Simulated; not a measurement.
# Bi on the Sc site in ScF₃: how the atoms around it move

Bi on the Sc site in ScF₃, a crystal with space group R3̄c: charge state −1, in a supercell of 64 atoms whose total spin moment was set to 1 μB. The atoms were relaxed with PBEsol.

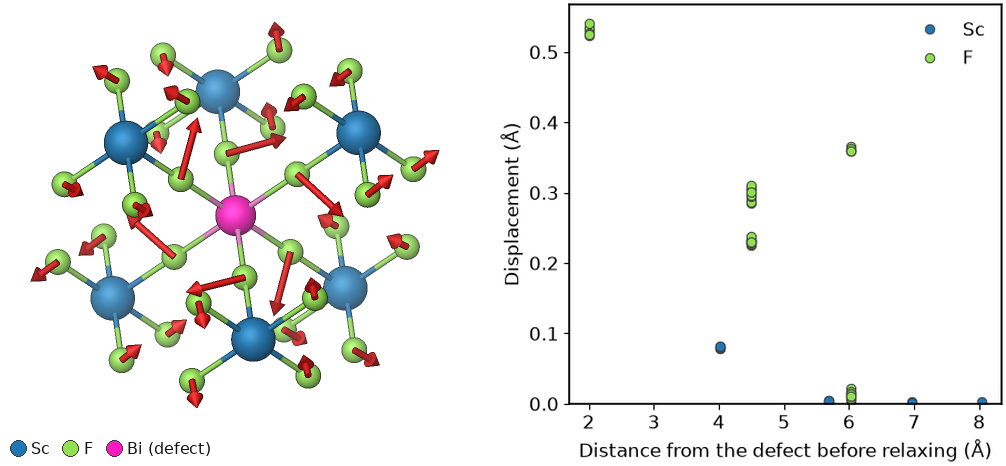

Left: the surroundings of the defect before relaxing, with arrows 3 times as long as the displacements. Right: how far each other atom moves.

The nearest neighbours of the Bi atom are six F. Their distance from it grows from 2.01 to 2.23 Å on average. Most of their motion is sideways. The largest displacement of another atom is 0.54 Å; beyond 5.7 Å, half the shortest distance between a defect and its periodic image, no atom moves by more than 0.37 Å.

Measured cost: 6.6 min on 4 threads of Arm Neoverse V1, shared host (relaxation of atoms, PBEsol, spin-polarised, Sc15BiF48, 64 atoms, charge -1, k-mesh 1×1×1, cutoff 420 eV).
